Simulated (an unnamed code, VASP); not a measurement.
# Cross-check of In26SnP27 between VASP and the unnamed code

Wanted: the spread between two codes on one cell, functional and k mesh. The structure shown is the end of the VASP relaxation below.

Program: the unnamed code. Level of theory: plane waves, with VASP 6.6.1 beside it; single point at PBEsol. Results are calculated unless marked as measured.

## Step 1: Set-up

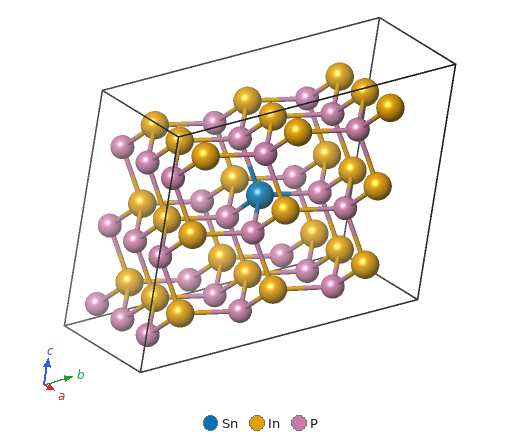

The starting structure, seen slightly off an axis (tin blue, indium orange, phosphorus pink).

The cell holds 54 atoms: 1 Sn, 26 In and 27 P. Cell: a = 12.581 Å, b = 12.581 Å, c = 12.581 Å, α = 60.0°, β = 60.0°, γ = 60.0°. It derives from InP. Nearest the centre at fractional (0.000, 0.000, 0.000): Sn1 at 0.01 Å, P52 at 2.56 Å, P48 at 2.57 Å, P36 at 2.57 Å, P54 at 2.57 Å, In19 at 4.20 Å, In2 at 4.20 Å, In10 at 4.20 Å.

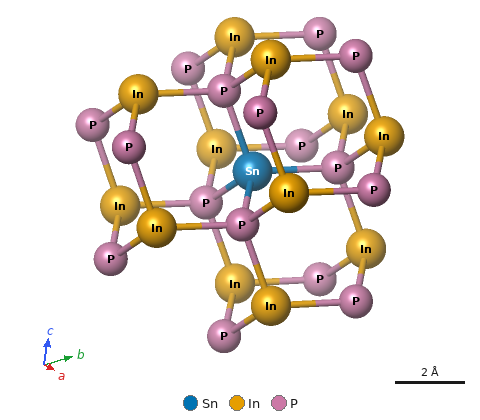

The atoms within 5 Å of the centre.

## Step 2: VASP: relaxation, PBEsol

This run makes the geometry at which the two programs are then compared.

Lines of VASP's logs that name or quote its potential files are left out.

The input, INCAR:

```
SYSTEM = In26SnP27
PREC = Normal
ENCUT = 300
EDIFF = 1E-05
NELM = 120
ISMEAR = 0
SIGMA = 0.05
LREAL = Auto
ALGO = Fast
GGA = PS
NBANDS = 152
ISPIN = 2
MAGMOM = 0.6 0 0 0 0 0 0 0 0 0 0 0 0 0 0 0 0 0 0 0 0 0 0 0 0 0 0 0 0 0 0 0 0 0 0 0.6 0 0 0 0 0 0 0 0 0 0 0 0.6 0 0 0 0.6 0 0
LORBIT = 11
LWAVE = True
LCHARG = .TRUE.
KPAR = 4
NCORE = 2
IBRION = 2
NSW = 50
ISIF = 2
EDIFFG = -0.03
POTIM = 0.4
MAXMIX = 40
ISYM = 0
```

The input, POSCAR:

```
In26SnP27
1.0
    0.0000000000      8.8963207311      8.8963207311
    8.8963207311      0.0000000000      8.8963207311
    8.8963207311      8.8963207311      0.0000000000
Sn In P
1 26 27
Direct
    0.0006450800      0.0015145400      0.9989094400
    0.0000000000      0.0000000000      0.3333333300
    0.0000000000      0.0000000000      0.6666666700
    0.0000000000      0.3333333300      0.0000000000
    0.0000000000      0.3333333300      0.3333333300
    0.0000000000      0.3333333300      0.6666666700
    0.0000000000      0.6666666700      0.0000000000
    0.0000000000      0.6666666700      0.3333333300
    0.0000000000      0.6666666700      0.6666666700
    0.3333333300      0.0000000000      0.0000000000
    0.3333333300      0.0000000000      0.3333333300
    0.3333333300      0.0000000000      0.6666666700
    0.3333333300      0.3333333300      0.0000000000
    0.3333333300      0.3333333300      0.3333333300
    0.3333333300      0.3333333300      0.6666666700
    0.3333333300      0.6666666700      0.0000000000
    0.3333333300      0.6666666700      0.3333333300
    0.3333333300      0.6666666700      0.6666666700
    0.6666666700      0.0000000000      0.0000000000
    0.6666666700      0.0000000000      0.3333333300
    0.6666666700      0.0000000000      0.6666666700
    0.6666666700      0.3333333300      0.0000000000
    0.6666666700      0.3333333300      0.3333333300
    0.6666666700      0.3333333300      0.6666666700
    0.6666666700      0.6666666700      0.0000000000
    0.6666666700      0.6666666700      0.3333333300
    0.6666666700      0.6666666700      0.6666666700
    0.2500000000      0.2500000000      0.2500000000
    0.2500000000      0.2500000000      0.5833333300
    0.2500000000      0.2500000000      0.9166666700
    0.2500000000      0.5833333300      0.2500000000
    0.2500000000      0.5833333300      0.5833333300
    0.2500000000      0.5833333300      0.9166666700
    0.2500000000      0.9166666700      0.2500000000
    0.2500000000      0.9166666700      0.5833333300
    0.2520036500      0.9167572000      0.9122584200
    0.5833333300      0.2500000000      0.2500000000
    0.5833333300      0.2500000000      0.5833333300
    0.5833333300      0.2500000000      0.9166666700
    0.5833333300      0.5833333300      0.2500000000
    0.5833333300      0.5833333300      0.5833333300
    0.5833333300      0.5833333300      0.9166666700
    0.5833333300      0.9166666700      0.2500000000
    0.5833333300      0.9166666700      0.5833333300
    0.5833333300      0.9166666700      0.9166666700
    0.9166666700      0.2500000000      0.2500000000
    0.9166666700      0.2500000000      0.5833333300
    0.9172234400      0.2507339600      0.9173617400
    0.9166666700      0.5833333300      0.2500000000
    0.9166666700      0.5833333300      0.5833333300
    0.9166666700      0.5833333300      0.9166666700
    0.9150037000      0.9133206800      0.2516240800
    0.9166666700      0.9166666700      0.5833333300
    0.9210736000      0.9112562200      0.9139898400
```

The input, KPOINTS:

```
Automatic mesh
0
Gamma
2 2 2
0 0 0
```

Potentials, in the order of the species: Sn, In and P (PBE family, release 64).

Run with:

```bash
$ mpirun -np 8 vasp_std
```

Numbers of over 12 decimals in the logs are rounded to 6 here.

What it wrote:

```text
[banner, memory and clock lines left out]
running    8 mpi-ranks, on    1 nodes
[...]
|                                                                             |
|               ----> ADVICE to this user running VASP <----                  |
|                                                                             |
|     You enforced a specific xc type in the INCAR file but a different       |
|     [... a line on the potential file left out ...]
|     I HOPE YOU KNOW WHAT YOU ARE DOING!                                     |
|                                                                             |

 LDA part: xc-table for (Slater+PW92), standard interpolation
 POSCAR, INCAR and KPOINTS ok, starting setup
[...]
entering main loop
       N       E                     dE             d eps       ncg     rms          rms(c)
DAV:   1     0.650726480327E+03    0.65073E+03   -0.55316E+04  4864   0.730E+02
DAV:   2    -0.182541800150E+03   -0.83327E+03   -0.79720E+03  5872   0.149E+02
[...]
RMM:  14    -0.244605451230E+03   -0.22424E-06   -0.25671E-04  5461   0.303E-02    0.795E-02
RMM:  15    -0.244605428232E+03    0.22998E-04   -0.23864E-04  4876   0.236E-02    0.315E-02
RMM:  16    -0.244605433299E+03   -0.50668E-05   -0.36816E-05  4006   0.118E-02
   1 F= -.24460543E+03 E0= -.24459904E+03  d E =-.244605E+03  mag=     0.0017
[... from here on, the cycles between the ionic steps are left out ...]
   2 F= -.24466974E+03 E0= -.24466287E+03  d E =-.643090E-01  mag=     0.0015
   3 F= -.24468265E+03 E0= -.24467561E+03  d E =-.772189E-01  mag=     0.0002
   4 F= -.24468273E+03 E0= -.24467568E+03  d E =-.772948E-01  mag=     0.0000
   5 F= -.24468610E+03 E0= -.24467904E+03  d E =-.336869E-02  mag=    -0.0003
   6 F= -.24468820E+03 E0= -.24468113E+03  d E =-.547347E-02  mag=    -0.0006
   7 F= -.24468820E+03 E0= -.24468112E+03  d E =-.546769E-02  mag=    -0.0004
   8 F= -.24468820E+03 E0= -.24468113E+03  d E =-.547179E-02  mag=    -0.0003
   9 F= -.24468892E+03 E0= -.24468184E+03  d E =-.716675E-03  mag=     0.0001
 trial-energy change:   -0.000717  1 .order   -0.000718   -0.000945   -0.000492
 step:   3.1387(harm=  3.1387)  dis= 0.00359  next Energy=  -244.689185 (dE=-0.985E-03)
 reached required accuracy - stopping structural energy minimisation
 writing wavefunctions
```

OUTCAR, selected parts (step 2):

```text
  FREE ENERGIE OF THE ION-ELECTRON SYSTEM (eV)
  ---------------------------------------------------
  free  energy   TOTEN  =      -244.6889165273 eV

  energy  without entropy=     -244.6747585446  energy(sigma->0) =     -244.68183754

 reached required accuracy - stopping structural energy minimisation

 magnetization (x)
# of ion       s       p       d       tot
------------------------------------------
    1       -0.000   0.000  -0.000   0.000
    2       -0.000  -0.000   0.000  -0.000
    3       -0.000  -0.000   0.000  -0.000
    4       -0.000  -0.000   0.000  -0.000
    5       -0.000   0.000   0.000   0.000
    6       -0.000  -0.000   0.000  -0.000
    7       -0.000  -0.000   0.000  -0.000
    8       -0.000  -0.000   0.000  -0.000
    9       -0.000  -0.000   0.000  -0.000
   10       -0.000  -0.000   0.000  -0.000
   11       -0.000   0.000  -0.000   0.000
   12       -0.000  -0.000   0.000  -0.000
   13       -0.000   0.000  -0.000   0.000
[...]
--------------------------------------------------
tot         -0.000   0.000   0.000  -0.000

[... 1 further part left out ...]
```

(Part 1 of 2 ends here.)

[Lines on the potential files, build, host, timing and source positions are cut from VASP's logs without a mark.]

[Logs are printed without paths, hosts, clocks, repeated set-up lines and the standing remarks that a program may print on its own settings, such as how far it seeks lower states.]

[Hosts, paths, dates, database ids (printed as entryN), source tags and the programs' standing remarks are cut or masked in the printed files.]
